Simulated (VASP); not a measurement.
N

```cif
data_structure
_symmetry_space_group_name_H-M 'P 1'
_symmetry_Int_Tables_number 1
_cell_length_a 4.0943
_cell_length_b 4.0943
_cell_length_c 5.3250
_cell_angle_alpha 90.000
_cell_angle_beta 90.000
_cell_angle_gamma 90.000
_cell_volume 89.26
loop_
_atom_site_label
_atom_site_type_symbol
_atom_site_fract_x
_atom_site_fract_y
_atom_site_fract_z
_atom_site_occupancy
N1 N 0.90487 0.90487 0.00000 1
N2 N 0.59513 0.40487 0.50000 1
N3 N 0.09513 0.09513 0.00000 1
N4 N 0.40487 0.59513 0.50000 1
```

Space group P4₂/mnm; a structure from a database of computed crystals, not necessarily the ambient phase; not relaxed (largest force 1.7 eV/Å); computed pressure about 2 GPa in this cell.

The calculation used VASP Kohn-Sham DFT of a periodic cell, PBE with D3(BJ), VASP PAW PBE potentials, recommended (VASP).

### Predict the valence pseudo-density and electron localisation function between the atoms.

N–N (1.10 Å): ρ is about 4.7 e/Å³ halfway; the ELF peaks at about 0.85 between the atoms (inside overlapping PAW spheres, so only a guide): a multiple bond.

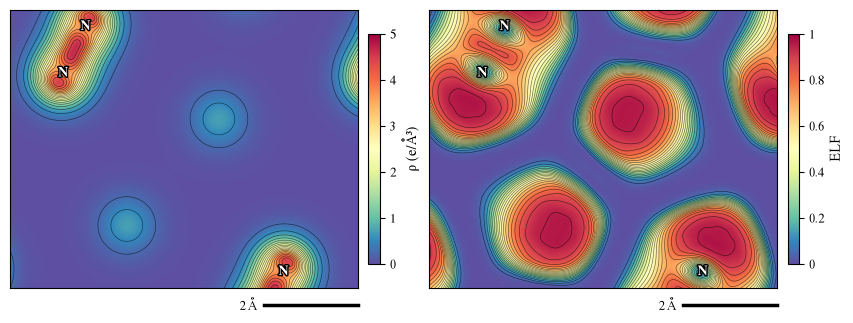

Computed valence pseudo-density and electron localisation function on the (111) plane of the conventional cell, in this order. Atoms just off the plane (N, 0.8 Å away) can leave unmarked features too.

The density is the valence pseudo-density of a PAW calculation; it isn't the true density close to the nuclei.

Timing: the PBE+D3(BJ) single point behind this (4 atoms in its input) took 17 s of wall time on one MPI rank of Intel Xeon 6975P-C (Granite Rapids). Command: `mpirun -np 1 vasp_std > vasp.out`. The host was shared, so the time is rough.
